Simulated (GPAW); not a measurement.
**Nb L₃-edge XANES of Nb on a Mo site in Si2Mo**

What would an atomic-resolution core-loss or X-ray measurement see at and around this defect? System: Nb on a Mo site in Si2Mo.

Main program and level: GPAW 26.7.0; X-ray absorption from dipole matrix elements to empty bands, plane-wave PAW PBE.

The database entry behind the starting cell is an old determination (1927), so it need not match the best structure at ambient conditions.

### 1. The starting structure

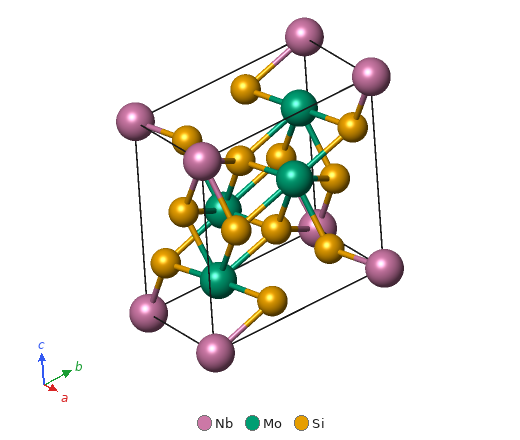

The cell as given, slightly off an axis (niobium pink, molybdenum teal, silicon orange). Some periodic images of atoms are drawn too.

The cell holds 15 atoms: 1 Nb, 4 Mo and 10 Si. Cell: a = 6.407 Å, b = 6.407 Å, c = 6.407 Å, α = 67.9°, β = 104.3°, γ = 67.9°. It derives from Si2Mo. Nb on a Mo site, neutral, in a 15-site supercell of Si2Mo.

### 2. Relaxation

Bond lengths around the absorber set the edge shape, so the atoms are relaxed before any spectrum.

relax.py reads:

```python
import numpy as np
from ase import Atoms
from ase.parallel import parprint, paropen
from gpaw import GPAW, PW, FermiDirac, Mixer, MixerDif, setup_paths
from ase.optimize import BFGS

atoms = Atoms('NbMo4Si10',
    cell=[[1.6, 4.8, -3.9305],
     [4.8, -1.6, -3.9305],
     [-1.6, -4.8, -3.9305]],
    scaled_positions=[[0.9983983, 0.0067664, 0.9945839],
     [0.2, 0.4, 0.4],
     [0.5974601, 0.1990372, 0.2049988],
     [0.3998597, 0.8019073, 0.7969858],
     [0.8, 0.6, 0.6],
     [0.3333706, 0.0017638, 0.3274078],
     [0.5246857, 0.398179, 0.726714],
     [0.935428, 0.1968265, 0.5373345],
     [0.7377984, 0.7951343, 0.136224],
     [0.1299451, 0.6013061, 0.9274956],
     [0.669538, 0.000858, 0.6645658],
     [0.8596394, 0.4034501, 0.0613169],
     [0.2668355, 0.1961633, 0.8676602],
     [0.0664269, 0.8013449, 0.467686],
     [0.463834, 0.5992711, 0.2668876]],
    magmoms=[0.5, 0.0, 0.0, 0.0, 0.0, 0.0, 0.0, 0.0, 0.0, 0.0, 0.0, 0.0, 0.0, 0.0, 0.0],
    pbc=True)
atoms.calc = GPAW(legacy_gpaw=True, mode=PW(400, force_complex_dtype=True), xc='PBE', setups={},
    kpts={'size': (3, 3, 3), 'gamma': True}, occupations=FermiDirac(0.08),
    charge=0, mixer=MixerDif(0.05, 8, 50), maxiter=150,
    convergence={'density': 0.0001, 'eigenstates': 1e-6}, txt='relax.txt')
steps = []
opt = BFGS(atoms, logfile='-')
opt.attach(lambda: steps.append([atoms.get_potential_energy(), float(np.linalg.norm(atoms.get_forces(), axis=1).max())]))
done = opt.run(fmax=0.06, steps=35)
out = dict(done=bool(done), steps=steps, frac=atoms.get_scaled_positions().tolist())
import json
with paropen('out.json', 'w') as f:
    json.dump(out, f)
```

The run is started by

```sh
$ OMP_NUM_THREADS=1 mpirun -n 4 gpaw python relax.py
```

Numbers of over 12 decimals in the logs are rounded to 6 here.

The log of the run:

```text
Input parameters:
  convergence: {density: 0.0001,
                eigenstates: 1e-06}
  kpts: {gamma: True,
         size: (3, 3, 3)}
  maxiter: 150
  mixer: {backend: pulay,
          beta: 0.05,
          method: difference,
          nmaxold: 8,
          weight: 50}
  mode: {ecut: 400.0,
         force_complex_dtype: True,
         name: pw}
  occupations: {fixmagmom: False,
                name: fermi-dirac,
[...]
Forces in eV/Ang:
[...]
13 Si   -0.02759    0.00862    0.02285
 14 Si   -0.00891   -0.00461   -0.00508
Step     Time          Energy          fmax
BFGS:    0 03:54:22     -116.149919        1.023943
BFGS:    1 03:55:08     -116.203334        0.662619
BFGS:    2 03:56:02     -116.263120        0.249834
BFGS:    3 03:56:40     -116.267332        0.246360
BFGS:    4 03:57:21     -116.272473        0.075572
BFGS:    5 03:57:50     -116.273246        0.056138
[key lines of the parts left out:]
Converged after 6 iterations.
Dipole moment: (-0.085814, -0.041433, -0.004283) |e|*Ang
Free energy:   -116.273246
Fermi level: 11.76672
```

Run time: 5.4 min. Hardware: 4 MPI ranks of Arm Neoverse V1, shared host; peak memory 0.49 GiB.

In 5 steps the energy fell by 123 meV (energies extrapolated to zero smearing) and the largest force to 0.056 eV/Å. Atom 7 (Si; the text counts from 1, the script from 0) is among those that moved most, by 0.06 Å.

### 3. The field without a hole

The ground state comes first: it tells whether the system has a gap, which decides how the excited electron is treated.

scf.py reads:

```python
import numpy as np
from ase import Atoms
from ase.parallel import parprint, paropen
from gpaw import GPAW, PW, FermiDirac, Mixer, MixerDif, setup_paths
from gpaw.test import gen
setup_paths.insert(0, '.')
gen('Nb', name='nch2p', xcname='PBE', corehole=(2, 1, 0), write_xml=True)
from gpaw.mpi import world
world.barrier()

atoms = Atoms('NbMo4Si10',
    cell=[[1.6, 4.8, -3.9305],
     [4.8, -1.6, -3.9305],
     [-1.6, -4.8, -3.9305]],
    scaled_positions=[[0.9989065, 0.0000485, 0.9986123],
     [0.19892, 0.3997723, 0.3988757],
     [0.5986419, 0.2006481, 0.1981345],
     [0.3988458, 0.7998891, 0.7987978],
     [0.7989763, 0.600092, 0.5985078],
     [0.3344371, 0.0007849, 0.3339351],
     [0.5306152, 0.4019548, 0.7325176],
     [0.933185, 0.2022623, 0.5306971],
     [0.7332494, 0.7976121, 0.135058],
     [0.1347035, 0.597972, 0.9328229],
     [0.6636164, 0.9998594, 0.6630839],
     [0.8623466, 0.4027733, 0.0640563],
     [0.2658216, 0.2005395, 0.8634886],
     [0.0644882, 0.7996805, 0.4661988],
     [0.4665723, 0.5981497, 0.2651273]],
    magmoms=[0.5, 0.0, 0.0, 0.0, 0.0, 0.0, 0.0, 0.0, 0.0, 0.0, 0.0, 0.0, 0.0, 0.0, 0.0],
    pbc=True)
atoms.calc = calc = GPAW(legacy_gpaw=True, mode=PW(400, force_complex_dtype=True), xc='PBE', setups={0: 'nch2p'},
    kpts={'size': (3, 4, 3), 'gamma': True}, occupations=FermiDirac(0.05),
    charge=0, mixer=MixerDif(0.05, 8, 50), maxiter=150,
    convergence={'density': 0.0001, 'eigenstates': 1e-6}, txt='scf.txt')
energy = atoms.get_potential_energy() + calc.get_reference_energy()
ef = calc.get_fermi_level()
out = dict(energy=energy, fermi=ef, forces=atoms.get_forces().tolist(), magmoms=atoms.get_magnetic_moments().tolist())
parprint(f'all-electron energy {energy:.4f} eV, Fermi level {ef:.4f} eV')
ev = np.array([[calc.get_eigenvalues(k, s) for k in range(len(calc.get_ibz_k_points()))] for s in range(calc.get_number_of_spins())])
out['homo'], out['lumo'], out['counts'] = ev[ev < ef].max(), ev[ev > ef].min(), sorted(set((ev < ef).sum((0, 2)).tolist()))
out['filled'] = (ev[:, 0] < ef).sum(1).tolist()
import json
with paropen('out.json', 'w') as f:
    json.dump(out, f)
```

The run is started by

```sh
$ OMP_NUM_THREADS=1 mpirun -n 4 gpaw python scf.py
```

The log of the run:

```text
Input parameters:
  convergence: {density: 0.0001,
                eigenstates: 1e-06}
  kpts: {gamma: True,
         size: (3, 4, 3)}
  maxiter: 150
  mixer: {backend: pulay,
          beta: 0.05,
          method: difference,
          nmaxold: 8,
          weight: 50}
  mode: {ecut: 400.0,
         force_complex_dtype: True,
         name: pw}
  occupations: {fixmagmom: False,
                name: fermi-dirac,
                width: 0.05}
  setups: {0: nch2p}
  xc: PBE

Initialize ...

[... PAW data sets ...]

Reference energy: -623305.881890  # eV

Spin-polarized calculation.
Initial magnetic moment: 0.500000

[... convergence settings ...]
Symmetries present (total): 1
  [... symmetry matrices ...]

36 k-points: 3 x 4 x 3 Monkhorst-Pack grid + [0.000000,1/8,0.000000]
19 k-points in the irreducible part of the Brillouin zone
       k-points in crystal coordinates                weights
   0:     0.00000000    0.00000000    0.00000000          1/36
   1:     0.00000000    0.00000000    0.33333333          2/36
   2:     0.00000000    0.25000000   -0.33333333          2/36
   3:     0.00000000    0.25000000    0.00000000          2/36
   4:     0.00000000    0.25000000    0.33333333          2/36
   5:     0.00000000    0.50000000    0.00000000          1/36
   6:     0.00000000    0.50000000    0.33333333          2/36
   7:     0.33333333   -0.25000000   -0.33333333          2/36
   8:     0.33333333   -0.25000000    0.00000000          2/36
   9:     0.33333333   -0.25000000    0.33333333          2/36
          ...
  18:     0.33333333    0.50000000    0.33333333          2/36

Wave functions: Plane wave expansion
  Cutoff energy: 400.000 eV
  Number of coefficients (min, max): 3641, 3705
  Pulay-stress correction: 0.000000 eV/Ang^3 (de/decut=0.000000)
  Using FFTW library
  Wavefunction extrapolation:
    Improved wavefunction reuse through dual PAW basis

Occupation numbers: Fermi-Dirac:
  width: 0.0500  # eV

Eigensolver
   Davidson(niter=2)

Densities:
  Coarse grid: 30*30*30 grid
  Fine grid: 60*60*60 grid
  Total Charge: 0.000000

Density mixing:
  Method: difference
  Backend: pulay
  Linear mixing parameter: 0.05
  old densities: 8
  Width of damping distribution: 1.1
  Damping of long wavelength oscillations: 50

[... Hamiltonian set-up ...]
Number of atoms: 15
Number of atomic orbitals: 105
Number of bands in calculation: 70
Number of valence electrons: 109
Bands to converge: occupied

... initialized

Initializing position-dependent things.

Density initialized from atomic densities
Creating initial wave functions:
  70 bands from LCAO basis set

          Si   Mo
                    Si
             Mo
               Si Si   Si

        Si   Si Si
          Nb      Mo
           Si
                Mo   Si

Atomic positions and initial magnetic moments

Positions:
   0 Nb     0.000704    0.001335   -7.851438    ( 0.0000,  0.0000,  0.5000)
   1 Mo     1.598978   -1.599423   -3.920941    ( 0.0000,  0.0000,  0.0000)
   2 Mo     1.603923    1.601399   -3.920377    ( 0.0000,  0.0000,  0.0000)
   3 Mo     3.199544   -3.199592   -7.851302    ( 0.0000,  0.0000,  0.0000)
   4 Mo     3.201191    0.002102   -7.851473    ( 0.0000,  0.0000,  0.0000)
   5 Si     0.004571    0.001154   -2.630122    ( 0.0000,  0.0000,  0.0000)
   6 Si     1.606339   -1.612259   -6.544627    ( 0.0000,  0.0000,  0.0000)
[...]
12 Si     0.006322   -3.189665   -5.226974    ( 0.0000,  0.0000,  0.0000)
  13 Si     3.195729   -3.207700   -5.229009    ( 0.0000,  0.0000,  0.0000)
  14 Si     3.193431    0.009896   -5.226973    ( 0.0000,  0.0000,  0.0000)

Unit cell:
           periodic     x           y           z      points  spacing
  1. axis:    yes    1.600000    4.800000   -3.930500    30     0.1764
  2. axis:    yes    4.800000   -1.600000   -3.930500    30     0.1687
[...]
iter:  16  -116.259234c  -4.06  -2.99    -0.0000
iter:  17  -116.259331c  -4.23  -3.44    -0.0000
iter:  18  -116.259198c  -5.83  -3.58    -0.0000
iter:  19  -116.259294c  -4.75  -3.85    -0.0000
iter:  20  -116.259177c  -5.12  -3.56    -0.0000
iter:  21  -116.259176c  -6.38c -4.37c   -0.0000

Converged after 21 iterations.

Dipole moment: (-0.084640, -0.039877, -0.004110) |e|*Ang

Total magnetic moment: (0.000000, 0.000000, -0.000000)
Local magnetic moments:
   0 Nb ( 0.000000,  0.000000,  0.000000)
   1 Mo ( 0.000000,  0.000000, -0.000000)
   2 Mo ( 0.000000,  0.000000, -0.000000)
   3 Mo ( 0.000000,  0.000000, -0.000000)
   4 Mo ( 0.000000,  0.000000, -0.000000)
   5 Si ( 0.000000,  0.000000, -0.000000)
   6 Si ( 0.000000,  0.000000,  0.000000)
   7 Si ( 0.000000,  0.000000,  0.000000)
   8 Si ( 0.000000,  0.000000,  0.000000)
   9 Si ( 0.000000,  0.000000, -0.000000)
  10 Si ( 0.000000,  0.000000,  0.000000)
  11 Si ( 0.000000,  0.000000,  0.000000)
  12 Si ( 0.000000,  0.000000,  0.000000)
  13 Si ( 0.000000,  0.000000,  0.000000)
  14 Si ( 0.000000,  0.000000,  0.000000)

Energy contributions relative to reference atoms: (reference = -623305.881890)

Kinetic:        +36.724874
Potential:      -36.154739
External:        +0.000000
XC:            -115.612826
Entropy (-ST):   -0.033875
Local:           -1.199548
SIC:             +0.000000
--------------------------
Free energy:   -116.276114
Extrapolated:  -116.259176

Spin contamination: 0.000002 electrons
Showing only first 2 kpts
                      Up                     Down
 Kpt  Band  Eigenvalues  Occupancy  Eigenvalues  Occupancy
  0    52     11.21265    0.99999     11.21265    0.99999
  0    53     11.21537    0.99999     11.21537    0.99999
  0    54     12.69601    0.00000     12.69601    0.00000
  0    55     13.26879    0.00000     13.26879    0.00000

  1    52     11.06491    1.00000     11.06491    1.00000
  1    53     11.64281    0.95087     11.64281    0.95087
  1    54     11.73902    0.73862     11.73902    0.73862
  1    55     12.73696    0.00000     12.73696    0.00000

Fermi level: 11.79096

No gap
No difference between direct/indirect transitions

Forces in eV/Ang:
  0 Nb    0.00404   -0.01632   -0.00413
  1 Mo    0.04604   -0.02029   -0.00666
  2 Mo   -0.04869   -0.01120   -0.02004
  3 Mo    0.02076    0.01783   -0.00750
  4 Mo   -0.00695    0.00382   -0.02472
  5 Si   -0.03725   -0.00122    0.08737
  6 Si    0.00244    0.03963    0.02540
[...]
12 Si    0.03903   -0.01303   -0.03915
 13 Si   -0.01645    0.00199   -0.01100
 14 Si    0.00865   -0.01453   -0.03148
Scalar-relativistic atomic PBE calculation for Nb (Niobium, Z=41)
Core hole in 2p state (2p occupation: 6.0)
750 radial gridpoints.
|------------------------------------------------|
|------------------------------------------------|
[... the atom generator's iteration count ...]

Energy contributions:
-------------------------
Kinetic:    +3929.710290
XC:          -118.649589
Potential:  -7629.541273
-------------------------
Total:      -3818.480572

state      eigenvalue         ekin         rmax
-----------------------------------------------
1s^2.0 :  -690.704812   876.892364        0.024
2s^2.0 :   -96.633612   176.724018        0.133
2p^6.0 :   -86.330963   170.354638        0.106
3s^2.0 :   -16.123256    46.044070        0.396
3p^6.0 :   -12.747139    42.512436        0.389
3d^10.0:    -7.213861    37.188900        0.335
4s^2.0 :    -2.144713     9.939300        1.032
4p^6.0 :    -1.268790     7.908118        1.124
4d^4.0 :    -0.111746     3.237647        1.496
5s^1.0 :    -0.146255     1.020047        3.083
5p^0.0 :    -0.040845     0.445713        4.243
-----------------------------------------------
(units: Bohr and Hartree)

Generating PAW setup
Kinetic energy of the core from tauc = 3920.195634
Cutoffs:
rc(s)=2.500
rc(p)=2.500
rc(d)=2.350
rc(vbar)=2.410
rc(comp)=2.400
rc(nct)=2.500

Kinetic energy of the core states: 3848.412348
Charge: 0.0
Core electrons: 28.0
Valence electrons: 13.0
Pseudo-core charge: 0.000675
Shape function alpha=1.736
Pseudo-electron charge 7.230056
state    eigenvalue         norm
--------------------------------
4s(2) :    -2.144713     0.452493
5s(1) :    -0.146255     0.979945
4p(6) :    -1.268790     0.377432
5p(0) :    -0.040845     0.983016
4d(4) :    -0.111746     0.769965
*d    :     0.888254
--------------------------------

Diagonalizing with gridspacing h=0.050

state   all-electron     PAW
-------------------------------
4s:      -2.144713    -2.145172
4p:      -1.268790    -1.269725
4d:      -0.111746    -0.112168
*f:                    0.062598
-------------------------------
all-electron energy -623422.1411 eV, Fermi level 11.7910 eV
```

Elapsed: 2.1 min, on 4 MPI ranks; peak memory 0.45 GiB; 8.5 min of CPU time.

The mesh shows no gap, so the system is treated as a metal and the core electron is put at the Fermi level (neutral cell).

### 4. Cell without a hole, the energy reference

The photon energy needs a difference of total energies, so the cell and mesh of the coming hole run are first run without a hole.

Changes to scf.py since step 3:

```diff
@@ -32,3 +32,3 @@
 atoms.calc = calc = GPAW(legacy_gpaw=True, mode=PW(400, force_complex_dtype=True), xc='PBE', setups={0: 'nch2p'},
-    kpts={'size': (3, 4, 3), 'gamma': True}, occupations=FermiDirac(0.05),
+    kpts={'size': (3, 3, 3), 'gamma': True}, occupations=FermiDirac(0.1),
     charge=0, mixer=MixerDif(0.05, 8, 50), maxiter=150,
```

The log of the run:

```text
Input parameters:
  convergence: {density: 0.0001,
                eigenstates: 1e-06}
  kpts: {gamma: True,
         size: (3, 3, 3)}
  maxiter: 150
  mixer: {backend: pulay,
          beta: 0.05,
          method: difference,
          nmaxold: 8,
          weight: 50}
  mode: {ecut: 400.0,
         force_complex_dtype: True,
         name: pw}
  occupations: {fixmagmom: False,
                name: fermi-dirac,
[...]
5s(1) :    -0.146255     0.979945
4p(6) :    -1.268790     0.377432
5p(0) :    -0.040845     0.983016
4d(4) :    -0.111746     0.769965
*d    :     0.888254
--------------------------------

Diagonalizing with gridspacing h=0.050

state   all-electron     PAW
-------------------------------
4s:      -2.144713    -2.145172
4p:      -1.268790    -1.269725
4d:      -0.111746    -0.112168
*f:                    0.062598
-------------------------------
all-electron energy -623422.1085 eV, Fermi level 11.7798 eV
[key lines of the parts left out:]
Converged after 22 iterations.
Dipole moment: (-0.084570, -0.039795, -0.004101) |e|*Ang
Free energy:   -116.299379
Fermi level: 11.77980
```

Wall time 1.8 min (4 MPI ranks); peak memory 0.44 GiB; 7.3 min of CPU time.

Reference energy: -623422.108 eV with the cores included.

[end of part 1 of 3]

[Banner, clock and machine lines of the logs are left out without a mark of their own.]

[Logs are printed without paths, hosts, clocks, repeated set-up lines and the standing remarks that a program may print on its own settings, such as how far it seeks lower states.]

[Hosts, paths, dates, database ids (printed as entryN), source tags and the programs' standing remarks are cut or masked in the printed files.]

[Lists of maxima count a maximum above −3 eV only where it reaches 4 % of the highest in the window and stands out from its surroundings by 2 % of it (1.5 % where it reaches 55 %); shoulders and weaker maxima are passed over, and of the rest the first, up to two pre-edge ones and the few strongest are named.]
